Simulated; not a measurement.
# AlV3 (Fm-3m): from the first guess to the electronic structure

Task: find the zero-pressure cell of AlV3 (Fm-3m) and describe its electrons.

Program: an electronic-structure code. Level of theory: DFT PBE, scalar-relativistic, plane waves, PAW. These are calculated values, not measurements.

Spin polarisation is switched off on purpose; where the compound carries moments, volume, stiffness and gap are then not the real material's.

**Experimental background.**

From “Antiferromagnetic phase of the gapless semiconductor V3Al”, 2015, arxiv:1502.07318, for a bulk crystal of AlV3: lattice constant a 6.144 ± 0.012 Å.

How close the calculation comes is told below.

## 1. Starting point

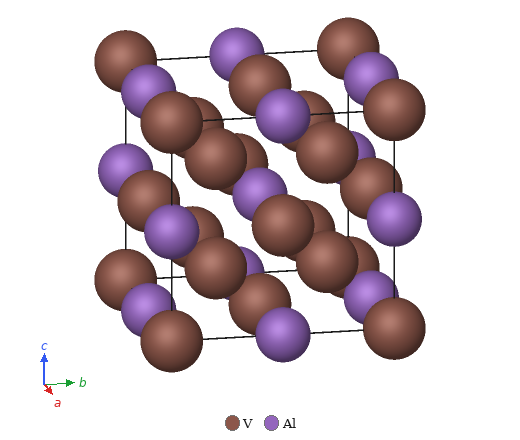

Start, viewed slightly off an axis; vanadium brown, aluminium purple. Atoms on the faces are drawn again on the opposite ones. The cell drawn here is the conventional one.

Coordinates:

```
CELL_PARAMETERS angstrom
0.00000 2.93452 2.93452
2.93452 0.00000 2.93452
2.93452 2.93452 0.00000
ATOMIC_POSITIONS crystal
V 0.75000 0.75000 0.75000
V 0.25000 0.25000 0.25000
V 0.00000 0.00000 0.00000
Al 0.50000 0.50000 0.50000
```

## 2. At the starting volume

File input.yaml:

```yaml
crystal:
  lattice:
    - [0.0, 2.93452479, 2.93452479]
    - [2.93452479, 0.0, 2.93452479]
    - [2.93452479, 2.93452479, 0.0]
  atoms:
    - { symbol: V, position: [0.75, 0.75, 0.75] }
    - { symbol: V, position: [0.25, 0.25, 0.25] }
    - { symbol: V, position: [0.0, 0.0, 0.0] }
    - { symbol: Al, position: [0.5, 0.5, 0.5] }
basis:
  ecutwfc: 420
  ecutrho_ratio: 4
kpoints:
  mp_grid: { grid: [12, 12, 12] }
hamiltonian:
  xc: pbe
scf:
  occupations: { method: gaussian, width: 0.05 }
output:
  forces: true
  stress: true
  eigenvalues: true
```

On the command line:

```bash
$ dft run input.yaml --threads 1 --pin off --max-ram 2560MiB --backend cpu --events-out ev --progress --plain --runs-dir out
```

Log, shortened:

```text
Warning: RAYON_NUM_THREADS=1 ignored (pool sized by the plan → 1); use --threads N
[...]
Pseudopotentials: kind: paw
Pseudopotential: V, paw, valence charge 13, recommended cutoff 420 eV (normal), V.paw
Pseudopotential: Al, paw, valence charge 3, recommended cutoff 420 eV (normal), Al.paw
Functional definition: PBE
[...]
Crystal: 4 atoms, lattice volume = 50.541 Å³
Basis set: ecut = 420 eV, 965 PW (Γ), exchange–correlation on 60×60×60 points (8 copies of the dense FFT grid, shifted against one another)
Bands: 26, of which v1, the nominal top of the filled ones, is band 21 counted from 1 (20 counted from 0)
Symmetry: 48 space group operations
Space group: Fm-3m (ITA 225), of the structure as read, at distance tolerance 3.7e-5 Å
k-points: 72 of 1728
[...]
SCF iter   1: F=—  HF=-9274.875549 eV  |F-HF|=—  |Δ(HF+E_count)|=         —  Δρ=1.89e-2  dr2=2.59e-1  ethr=1.77e-3  ⟨swp⟩=5.1  Hψ=6954  notcnv=0
[...]
SCF iter   7: F=-9274.856362 eV  HF=-9274.856362 eV  |F-HF|=5.20e-8  |Δ(HF+E_count)|=   2.03e-7  Δρ=9.85e-6  dr2=6.56e-8  ethr=2.38e-10  ⟨swp⟩=5.2  Hψ=6827  notcnv=0
[...]
SCF converged after 7 iterations
Free energy (F): -9274.856362 eV
[...]
E sigma→0 (E₀):  -9274.854641 eV
Entropy (-TS):   -0.003441 eV (-0.860 meV/atom)
Fermi energy:    15.981446 eV
[...]
--- Forces (eV/Å), atoms counted from 1 ---
  atom   1  V      0.00000000     0.00000000     0.00000000
  atom   2  V      0.00000000    -0.00000000    -0.00000000
  atom   3  V     -0.00000000    -0.00000000    -0.00000000
  atom   4  Al    -0.00000000     0.00000000     0.00000000
[...]
--- Stress (GPa, compression-positive) ---
       18.836871       0.000000      -0.000000
        0.000000      18.836871       0.000000
        0.000000      -0.000000      18.836871
  P = ⅓ Tr σ = 18.8369 GPa (188.369 kbar)
--- Band table (eV; the first three rows and the last of 72) ---
  k-point 0: bands = ["-47.8644", "-47.7580", "-47.3002", "-21.7567", "-21.7567", "-21.7567", "-21.7290", "-21.7290", "-21.7290", "-21.1027", "-21.1027", "-21.1027", "7.3611", "13.2175", "13.2175", "13.4683", "13.4683", "13.4683", "15.4388", "15.4388", "15.4388", "17.8275", "17.8275", [...]
[...]
```

Wall time 5 s (1 thread of Arm Neoverse V1, shared host); peak memory 0.36 GiB.

This gives: volume 12.635 Å³/atom, pressure 18.84 GPa, a metal on this mesh.

## 3. Volume 14.151 Å³/atom

Edit input.yaml of step 2 so:

```diff
@@ -2,5 +2,5 @@
   lattice:
-    - [0.0, 2.93452479, 2.93452479]
-    - [2.93452479, 0.0, 2.93452479]
-    - [2.93452479, 2.93452479, 0.0]
+    - [0.0, 3.0475005328, 3.0475005328]
+    - [3.0475005328, 0.0, 3.0475005328]
+    - [3.0475005328, 3.0475005328, 0.0]
   atoms:
```

On the command line:

```bash
$ dft run input.yaml --threads 1 --pin off --max-ram 2560MiB --backend cpu --events-out ev --progress --plain --runs-dir out
```

Log, shortened:

```text
Warning: RAYON_NUM_THREADS=1 ignored (pool sized by the plan → 1); use --threads N
[...]
Pseudopotentials: kind: paw
Pseudopotential: V, paw, valence charge 13, recommended cutoff 420 eV (normal), V.paw
Pseudopotential: Al, paw, valence charge 3, recommended cutoff 420 eV (normal), Al.paw
Functional definition: PBE
[...]
Crystal: 4 atoms, lattice volume = 56.606 Å³
Basis set: ecut = 420 eV, 1067 PW (Γ), exchange–correlation on 60×60×60 points (8 copies of the dense FFT grid, shifted against one another)
Bands: 26, of which v1, the nominal top of the filled ones, is band 21 counted from 1 (20 counted from 0)
Symmetry: 48 space group operations
Space group: Fm-3m (ITA 225), of the structure as read, at distance tolerance 3.8e-5 Å
k-points: 72 of 1728
[...]
SCF iter   1: F=—  HF=-9275.122530 eV  |F-HF|=—  |Δ(HF+E_count)|=         —  Δρ=1.21e-2  dr2=1.13e-1  ethr=1.77e-3  ⟨swp⟩=5.0  Hψ=6830  notcnv=0
[...]
SCF iter   7: F=-9275.116505 eV  HF=-9275.116505 eV  |F-HF|=3.23e-8  |Δ(HF+E_count)|=   6.91e-8  Δρ=7.47e-6  dr2=4.27e-8  ethr=2.38e-10  ⟨swp⟩=4.2  Hψ=6824  notcnv=0
[...]
SCF converged after 7 iterations
Free energy (F): -9275.116505 eV
[...]
E sigma→0 (E₀):  -9275.114625 eV
Entropy (-TS):   -0.003760 eV (-0.940 meV/atom)
Fermi energy:    14.031329 eV
[...]
--- Forces (eV/Å), atoms counted from 1 ---
  atom   1  V      0.00000000     0.00000000     0.00000000
  atom   2  V      0.00000000    -0.00000000     0.00000000
  atom   3  V     -0.00000000    -0.00000000    -0.00000000
  atom   4  Al    -0.00000000    -0.00000000     0.00000000
[...]
--- Stress (GPa, compression-positive) ---
       -3.100811       0.000000       0.000000
        0.000000      -3.100811       0.000000
       -0.000000       0.000000      -3.100811
  P = ⅓ Tr σ = -3.1008 GPa (-31.008 kbar)
--- Band table (eV; the first three rows and the last of 72) ---
[... band rows left out ...]
[...]
```

Wall time 5.3 s (1 thread of Arm Neoverse V1, shared host); peak memory 0.37 GiB.

In short: volume 14.151 Å³/atom, pressure -3.10 GPa, metallic.

## 4. Volume 13.872 Å³/atom

Edit input.yaml of step 3 so:

```diff
@@ -2,5 +2,5 @@
   lattice:
-    - [0.0, 3.0475005328, 3.0475005328]
-    - [3.0475005328, 0.0, 3.0475005328]
-    - [3.0475005328, 3.0475005328, 0.0]
+    - [0.0, 3.0272806894, 3.0272806894]
+    - [3.0272806894, 0.0, 3.0272806894]
+    - [3.0272806894, 3.0272806894, 0.0]
   atoms:
```

On the command line:

```bash
$ dft run input.yaml --threads 1 --pin off --max-ram 2560MiB --backend cpu --events-out ev --progress --plain --runs-dir out
```

Log, shortened:

```text
Warning: RAYON_NUM_THREADS=1 ignored (pool sized by the plan → 1); use --threads N
[...]
Pseudopotentials: kind: paw
Pseudopotential: V, paw, valence charge 13, recommended cutoff 420 eV (normal), V.paw
Pseudopotential: Al, paw, valence charge 3, recommended cutoff 420 eV (normal), Al.paw
Functional definition: PBE
[...]
Crystal: 4 atoms, lattice volume = 55.487 Å³
Basis set: ecut = 420 eV, 1067 PW (Γ), exchange–correlation on 60×60×60 points (8 copies of the dense FFT grid, shifted against one another)
Bands: 26, of which v1, the nominal top of the filled ones, is band 21 counted from 1 (20 counted from 0)
Symmetry: 48 space group operations
Space group: Fm-3m (ITA 225), of the structure as read, at distance tolerance 3.8e-5 Å
k-points: 72 of 1728
[...]
SCF iter   1: F=—  HF=-9275.135023 eV  |F-HF|=—  |Δ(HF+E_count)|=         —  Δρ=1.32e-2  dr2=1.35e-1  ethr=1.77e-3  ⟨swp⟩=5.0  Hψ=6859  notcnv=0
[...]
the search or the solves at the SCF's close seem to have found levels that the self-consistency loop had missed (the run counts 2). By its estimate they hold under 1e-12 electrons; where the run keeps them, the occupations were computed again with them
[...]
SCF converged after 7 iterations
Free energy (F): -9275.127158 eV
[...]
E sigma→0 (E₀):  -9275.125286 eV
Entropy (-TS):   -0.003745 eV (-0.936 meV/atom)
Fermi energy:    14.361010 eV
[...]
--- Forces (eV/Å), atoms counted from 1 ---
  atom   1  V     -0.00000000     0.00000000    -0.00000000
  atom   2  V      0.00000000     0.00000000    -0.00000000
  atom   3  V     -0.00000000    -0.00000000    -0.00000000
  atom   4  Al     0.00000000    -0.00000000    -0.00000000
[...]
--- Stress (GPa, compression-positive) ---
        0.100150       0.000000       0.000000
        0.000000       0.100150       0.000000
       -0.000000      -0.000000       0.100150
  P = ⅓ Tr σ = 0.1002 GPa (1.002 kbar)
--- Band table (eV; the first three rows and the last of 72) ---
[... band rows left out ...]
[...]
```

Wall time 6.2 s (1 thread of Arm Neoverse V1, shared host); peak memory 0.37 GiB.

Result: volume 13.872 Å³/atom, pressure 0.10 GPa, a metal on this mesh.

## 5. The way to zero pressure

| step | level | mesh | relaxed | volume (Å³/atom) | pressure (GPa) |
| --- | --- | --- | --- | --- | --- |
| 2 | PBE | 12×12×12 | nothing | 12.635 | 18.84 |
| 3 | PBE | 12×12×12 | nothing | 14.151 | -3.10 |
| 4 | PBE | 12×12×12 | nothing | 13.872 | 0.10 |

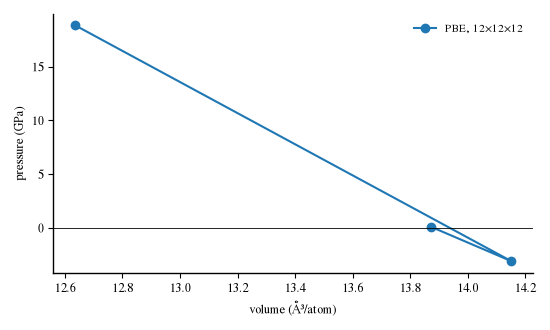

Pressure against volume, run by run.

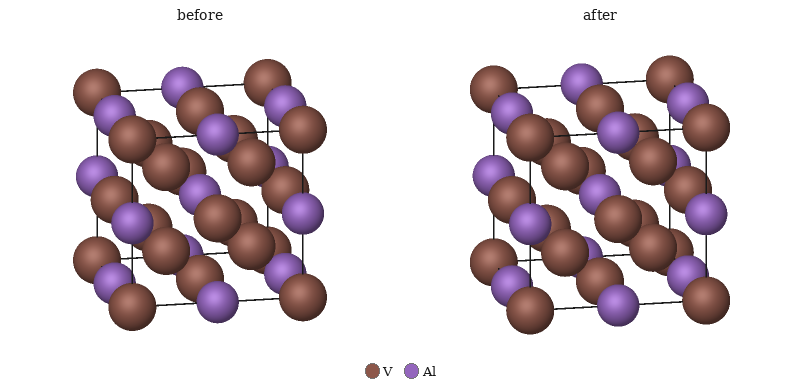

The structure before (left) and after (right), at one scale. Drawn in the start's conventional cell.

The cell before and after:

| cell as typed | before | after | change |
| --- | --- | --- | --- |
| a (Å) | 4.150 | 4.281 | +3.2 % |
| b (Å) | 4.150 | 4.281 | +3.2 % |
| c (Å) | 4.150 | 4.281 | +3.2 % |
| volume (Å³/atom) | 12.635 | 13.872 | +9.8 % |
| shortest distance (Å) | 2.541 | 2.622 | +3.2 % |
| space group | Fm-3m | Fm-3m | same |

## 6. A single point with the electronic structure

Edit input.yaml of step 4 so:

```diff
@@ -15,2 +15,7 @@
   mp_grid: { grid: [12, 12, 12] }
+  band_path:
+    path:
+      - [[0.0, 0.0, 0.0], [0.5, 0.0, 0.5], [0.625, 0.25, 0.625]]
+      - [[0.375, 0.375, 0.75], [0.0, 0.0, 0.0], [0.5, 0.5, 0.5], [0.5, 0.25, 0.75], [0.5, 0.0, 0.5]]
+    npoints: 14
 hamiltonian:
@@ -19,2 +24,3 @@
   occupations: { method: gaussian, width: 0.05 }
+  n_extra_bands: 20
 output:
@@ -23 +29,4 @@
   eigenvalues: true
+  populations: true
+  dos: { projected: true, de: 0.02, nscf_kmesh: { grid: [18, 18, 18] } }
+  bader: true
```

On the command line:

```bash
$ dft run input.yaml --threads 1 --pin off --max-ram 2560MiB --backend cpu --events-out ev --progress --plain --runs-dir out
```

Log:

```text
Warning: RAYON_NUM_THREADS=1 ignored (pool sized by the plan → 1); use --threads N
scf.n_extra_bands = 20 over 21 filled bands (N_el = 42.0): the run solves 41 bands
Engine: dft, aarch64-unknown-linux-gnu
Pseudopotentials: kind: paw
Pseudopotential: V, paw, valence charge 13, recommended cutoff 420 eV (normal), V.paw
Pseudopotential: Al, paw, valence charge 3, recommended cutoff 420 eV (normal), Al.paw
Functional definition: PBE
  parameter kappa = 0.804
  parameter beta = 0.06672455060314922
  exchange = pbe_x(kappa = kappa, mu = beta*pi^2/3)
  correlation = pbe_c(beta = beta)
Crystal: 4 atoms, lattice volume = 55.487 Å³
Basis set: ecut = 420 eV, 1067 PW (Γ), exchange–correlation on 60×60×60 points (8 copies of the dense FFT grid, shifted against one another)
Bands: 41, of which v1, the nominal top of the filled ones, is band 21 counted from 1 (20 counted from 0)
Symmetry: 48 space group operations
Space group: Fm-3m (ITA 225), of the structure as read, at distance tolerance 3.8e-5 Å
k-points: 72 of 1728
Non-local potential: V, projectors of the file, l = 0: 3, l = 1: 2, l = 2: 3, l = 3: 1
Non-local potential: Al, projectors of the file, l = 0: 2, l = 1: 2, l = 2: 1
PAW form: soft (Blöchl's): semilocal exchange-correlation on the pseudo side does not see the compensation charge
PAW one-centre angular grid: V, 590 points (default); XC on 64 Gauss nodes
PAW one-centre angular grid: Al, 110 points (default); XC on 64 Gauss nodes
Initial density: superposition of atomic densities (neutral atoms: chi_scale 0, normalization atom), corrected by the library's trained network
Initial wavefunctions: pseudopotential atomic-orbital guess
Functional: x = pbe(κ = 0.804, μ = 0.2195149727645171), c = pbe(β = 0.06672455060314922)
SCF iter   1: F=—  HF=-9275.135347 eV  |F-HF|=—  |Δ(HF+E_count)|=         —  Δρ=1.32e-2  dr2=1.35e-1  ethr=1.77e-3  ⟨swp⟩=4.7  Hψ=10842  notcnv=0  defer=177
preconditioner: auto → Kerker (q_TF=auto, 2.605 Å⁻¹)  [metal: Δε(μ)=0.015 eV  Ē_g=8.984 eV  σ=0.050 eV  W_gap=0.17  n_scr=14 (ndim 8)  ℏωp=21.1 eV  f_vac=0.000  D(μ)=2.93/eV (n_scr^D=26)]
SCF iter   2: F=—  HF=-9275.129896 eV  |F-HF|=—  |Δ(HF+E_count)|=   5.45e-3  Δρ=7.23e-3  dr2=4.32e-2  ethr=3.22e-4  ⟨swp⟩=1.0  Hψ=3528  notcnv=0  defer=457
SCF iter   3: F=—  HF=-9275.127133 eV  |F-HF|=—  |Δ(HF+E_count)|=   2.76e-3  Δρ=4.69e-4  dr2=1.93e-4  ethr=1.03e-4  ⟨swp⟩=1.5  Hψ=2208  notcnv=0  defer=498
SCF iter   4: F=—  HF=-9275.127129 eV  |F-HF|=—  |Δ(HF+E_count)|=   4.24e-6  Δρ=1.60e-4  dr2=1.52e-5  ethr=4.60e-7  ⟨swp⟩=2.0  Hψ=2658  notcnv=0  defer=498
SCF iter   5: F=—  HF=-9275.127158 eV  |F-HF|=—  |Δ(HF+E_count)|=   2.96e-5  Δρ=3.60e-5  dr2=1.36e-6  ethr=3.61e-8  ⟨swp⟩=2.4  Hψ=2717  notcnv=0  defer=498
SCF iter   6: F=—  HF=-9275.127158 eV  |F-HF|=—  |Δ(HF+E_count)|=   4.39e-7  Δρ=1.36e-5  dr2=1.43e-7  ethr=3.23e-9  ⟨swp⟩=2.0  Hψ=2640  notcnv=0  defer=498
SCF iter   7: F=-9275.127158 eV  HF=-9275.127158 eV  |F-HF|=1.27e-8  |Δ(HF+E_count)|=   3.62e-8  Δρ=4.44e-6  dr2=1.56e-8  ethr=2.38e-10  ⟨swp⟩=8.0  Hψ=13026  notcnv=0
SCF 1 converged in 7 iterations: F = -9275.127158 eV  dr2 = 1.56e-8
NSCF: frozen V_eff on 86 k-points
NSCF: frozen V_eff on 195 k-points
SCF converged after 7 iterations
Free energy (F): -9275.127158 eV
Harris-Foulkes:  -9275.127158 eV  (|F-HF|=1.27e-8)
Internal energy: -9275.123413 eV  (E = F + TS)
E sigma→0 (E₀):  -9275.125286 eV
Entropy (-TS):   -0.003745 eV (-0.936 meV/atom)
Fermi energy:    14.361030 eV
--- Per-component energies (eV) ---
  E_band       = -496.691016
  E_kinetic    = 1032.213157
  E_local      = -3315.828660  (includes V_loc(G=0)·N_el)
  E_nonlocal   = -126.117461
  E_hartree    = 1517.850962
  E_xc         = -431.556546
  E_vxc        = -525.630103  (∫ρ·V_xc dr)
  E_paw        = -3805.894530  (= ΣΔE_a)
  E_vpaw       = -597.029432  (= ΣTr[D̂ρ^β])
  E_aug_tail   = 0.000778  (compensation charges beyond the density's cutoff)
  E_ewald      = -4145.791113
  E_smearing   = -0.003745  (= −TS)
  E_closure    = 0.000000  (closes the sum)
  Σ components = -9275.127158   (vs F -9275.127158, Δ=0.00e0)
--- Forces (eV/Å), atoms counted from 1 ---
  atom   1  V      0.00000000     0.00000000     0.00000000
  atom   2  V     -0.00000000     0.00000000     0.00000000
  atom   3  V     -0.00000000     0.00000000    -0.00000000
  atom   4  Al     0.00000000    -0.00000000    -0.00000000
  max |Σ_I F_I| component: 7.40e-17 eV/Å
--- Stress (GPa, compression-positive) ---
        0.100165      -0.000000      -0.000000
       -0.000000       0.100165       0.000000
        0.000000      -0.000000       0.100165
  P = ⅓ Tr σ = 0.1002 GPa (1.002 kbar)
--- Band table (eV; the first three rows and the last of 72) ---
  k-point 0: bands = ["-49.6208", "-49.5563", "-49.1233", "-23.4919", "-23.4919", "-23.4919", "-23.4602", "-23.4602", "-23.4602", "-22.9270", "-22.9270", "-22.9270", "6.0649", "11.9557", "11.9557", "12.0620", "12.0620", "12.0620", "13.8460", "13.8460", "13.8460", "15.9986", "15.9986", "15.9986", "16.7357", "16.7357", "16.7406", "16.7406", "20.4155", "20.7303", "20.7303", "20.7303", "21.5840", "21.5840", "21.5840", "24.2190", "24.2190", "24.2190", "25.7063", "26.8903", "26.8903"]
  k-point 1: bands = ["-49.6190", "-49.5570", "-49.1244", "-23.5114", "-23.4982", "-23.4982", "-23.4557", "-23.4557", "-23.4384", "-22.9301", "-22.9253", "-22.9253", "6.1576", "11.8518", "11.8518", "11.9833", "12.2427", "12.2427", "13.8118", "13.8263", "13.8263", "15.8496", "15.9015", "15.9015", "16.7204", "16.7204", "16.7673", "16.7673", "20.1926", "20.7370", "20.7370", "20.8681", "21.3598", "21.5400", "21.5400", "24.1570", "24.1570", "24.6080", "26.0741", "27.2069", "27.2069"]
  k-point 2: bands = ["-49.6140", "-49.5590", "-49.1275", "-23.5322", "-23.5108", "-23.5108", "-23.4479", "-23.4479", "-23.4124", "-22.9372", "-22.9207", "-22.9207", "6.4301", "11.7602", "11.7865", "11.7865", "12.5258", "12.5258", "13.6612", "13.7755", "13.7755", "15.5532", "15.6613", "15.6613", "16.6734", "16.6734", "16.8105", "16.8105", "19.6089", "20.3791", "20.7446", "20.7446", "21.3972", "21.3972", "22.0605", "24.1512", "24.1512", "25.0426", "27.2655", "27.9900", "27.9900"]
  k-point 71: bands = ["-49.5768", "-49.5768", "-49.1475", "-23.6491", "-23.5176", "-23.5176", "-23.5151", "-23.3526", "-23.3521", "-22.9324", "-22.9324", "-22.8819", "8.9065", "10.8686", "10.8686", "11.8398", "12.8355", "13.4998", "13.4998", "13.7696", "14.3089", "14.3089", "14.8281", "15.2732", "16.2654", "16.3577", "16.4592", "16.4592", "17.1267", "17.1267", "17.4020", "22.3713", "23.4015", "23.4068", "23.4068", "26.8335", "27.6797", "28.0551", "28.0551", "29.3403", "31.1456"]
--- Löwdin populations: 4 sites ---
  site symbol       q [e]
     0      V     12.5280
     1      V     12.5280
     2      V     12.7210
     3     Al      3.8270
  spilling = 0.009426 (of n_electrons = 42.000000)
--- Bader charges: 4 sites ---
  site symbol  charge [e]  shift [e]
     0      V      0.0836     0.0022
     1      V      0.0836     0.0022
     2      V      0.0143     0.0046
     3     Al     -0.1815     0.0003
  estimated error of the sums over rays = 1.1e-3 e
```

It took 53 s on 1 thread of Arm Neoverse V1, shared host; peak memory 0.49 GiB.

Result: volume 13.872 Å³/atom, pressure 0.10 GPa, a metal on this mesh.

From the band file, the three levels under and over the Fermi level at the path's corners (eV, zero at the Fermi level):

| point | filled | empty |
| --- | --- | --- |
| Γ | -0.52 -0.52 -0.52 | 1.64 1.64 1.64 |
| X | -0.80 -0.78 -0.78 | 0.65 0.66 0.66 |
| U | -0.53 -0.50 -0.28 | 0.16 0.36 0.86 |
| K | -0.53 -0.50 -0.28 | 0.16 0.36 0.86 |
| L | -0.98 -0.64 -0.64 | 0.31 0.32 0.32 |
| W | -0.59 -0.05 -0.05 | 0.47 0.91 1.90 |

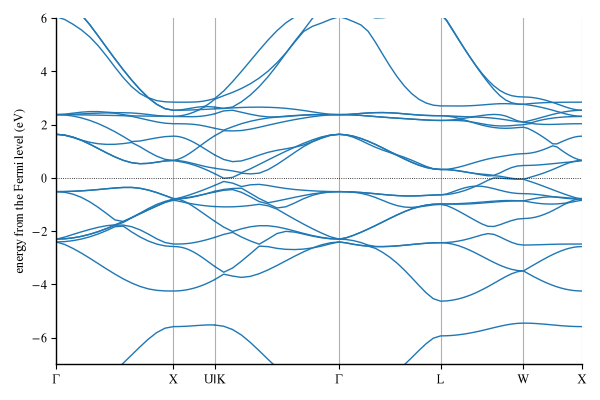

Bands along the path. Levels are joined in order of energy over 14 intervals a leg, so crossings can look like kinks. Deeper bands lie below the window.

Counts of states by energy window, in eV from the Fermi level:

| from | to | total | V 3d | Al 3p | V 4s | Al 3s |
| --- | --- | --- | --- | --- | --- | --- |
| -7 | -6 | 0.69 | 0.06 | 0.06 | 0.29 | 0.25 |
| -6 | -5 | 0.97 | 0.24 | 0.03 | 0.17 | 0.50 |
| -5 | -4 | 0.46 | 0.11 | 0.20 | 0.12 | 0.02 |
| -4 | -3 | 1.80 | 0.72 | 0.63 | 0.29 | 0.10 |
| -3 | -2 | 3.47 | 2.15 | 0.86 | 0.38 | 0.01 |
| -2 | -1 | 3.85 | 3.17 | 0.38 | 0.19 | 0.00 |
| -1 | 0 | 6.32 | 5.49 | 0.45 | 0.06 | 0.04 |
| 0 | 1 | 4.76 | 4.32 | 0.11 | 0.12 | 0.05 |
| 1 | 2 | 2.73 | 2.61 | 0.03 | 0.02 | 0.01 |
| 2 | 3 | 8.02 | 7.59 | 0.22 | 0.10 | 0.05 |
| 3 | 4 | 2.24 | 1.46 | 0.41 | 0.18 | 0.06 |
| 4 | 5 | 1.33 | 0.57 | 0.36 | 0.13 | 0.07 |
| 5 | 6 | 0.87 | 0.26 | 0.26 | 0.06 | 0.09 |

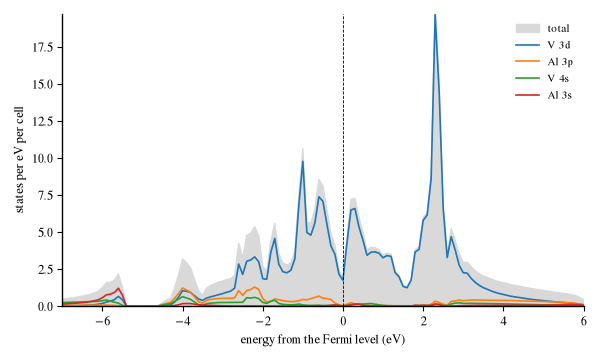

Total and projected density of states, in bins of 0.1 eV; the range shown is -7 to 6 eV. The tallest peak, 20 states per eV at 2.3 eV, runs off the scale.

The projection uses the shells of the potentials' files: it has no valence p orbitals on V, so such weight is missing from the shares.

## 7. What came out

| quantity | value |
| --- | --- |
| space group | Fm-3m (No. 225) |
| conventional cell | a = 6.055 Å, b = 6.055 Å, c = 6.055 Å, α = 90.00°, β = 90.00°, γ = 90.00° |
| volume | 13.872 Å³/atom |
| pressure | 0.10 GPa |
| gap | none (metal) |
| states at the Fermi level | about 5.3 (mean within 0.5 eV; 1.9 at the level itself) per eV per cell |
| Bader charges | V +0.08, +0.01; Al -0.18 e |

Over the 3 runs shown the cell moved from 12.64 to 13.87 Å³/atom, a change of +9.8 %, where the pressure is zero within 0.10 GPa. There is no gap at this level of theory; the largest share of the states at the Fermi level is V 3d (93 % of the projected weight). V gives up the most charge, +0.08 e by Bader's partition. Measured lattice constant a of AlV3: 6.144 Å (“Antiferromagnetic phase of the gapless semiconductor V3Al”, 2015, arxiv:1502.07318). This calculation gives 6.055 Å (-1.5 %). The calculation is for 0 K without zero-point motion. Spin polarisation wasn't allowed in this run.
